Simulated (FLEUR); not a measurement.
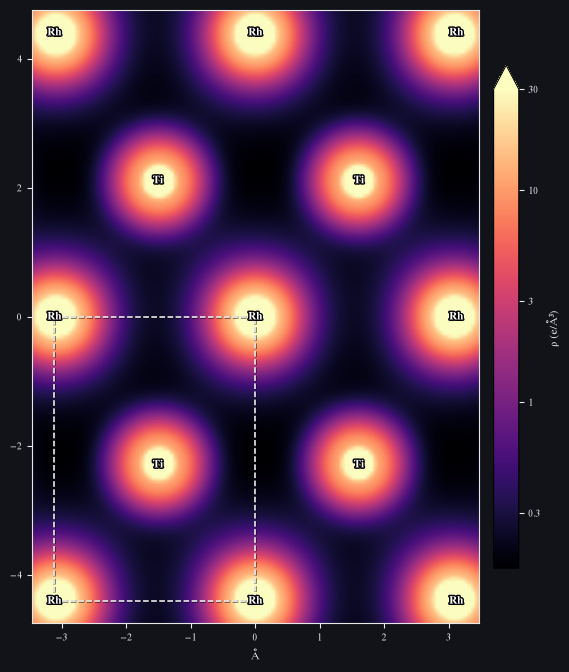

TiRh. Electron density on the (011̄) plane of the conventional cell.

Space group P1; a structure from a database of computed crystals, not necessarily the ambient phase; changed on purpose from its base cell (atoms moved at random by about 0.05 A); not relaxed (largest force 0.4 eV/Å).

All numbers below come from FLEUR, Kohn-Sham DFT of a periodic cell, PBE, all-electron.

The calculation treats all electrons.

```
Rh Ti
1.0
     3.11520    0.00000    0.00000
     0.00000    3.11520    0.00000
     0.00000    0.00000    3.11520
Rh Ti
1 1
Direct
  0.99062 0.00905 0.01545
  0.50750 0.49738 0.48607
```

Question: Read the bonding off the picture.

Answer: Atoms in the plane: Rh and Ti. Ti–Rh (2.59 Å): ρ is about 0.36 e/Å³ halfway. Ti–Rh (2.66 Å): ρ is about 0.33 e/Å³ halfway. Ti–Rh (2.74 Å): the density is about 0.28 e/Å³ at the midpoint. Ti–Rh (2.80 Å): the density is about 0.25 e/Å³ at the midpoint. Between the atoms the lowest density in this plane is 0.16 e/Å³.

Run time: the PBE single point behind this (2 atoms in its input) took 29 min on one thread of Arm Neoverse V1. Command: `inpgen -f crystal.txt -profile fastHighL; fleur_MPI`. The host was shared with other jobs.
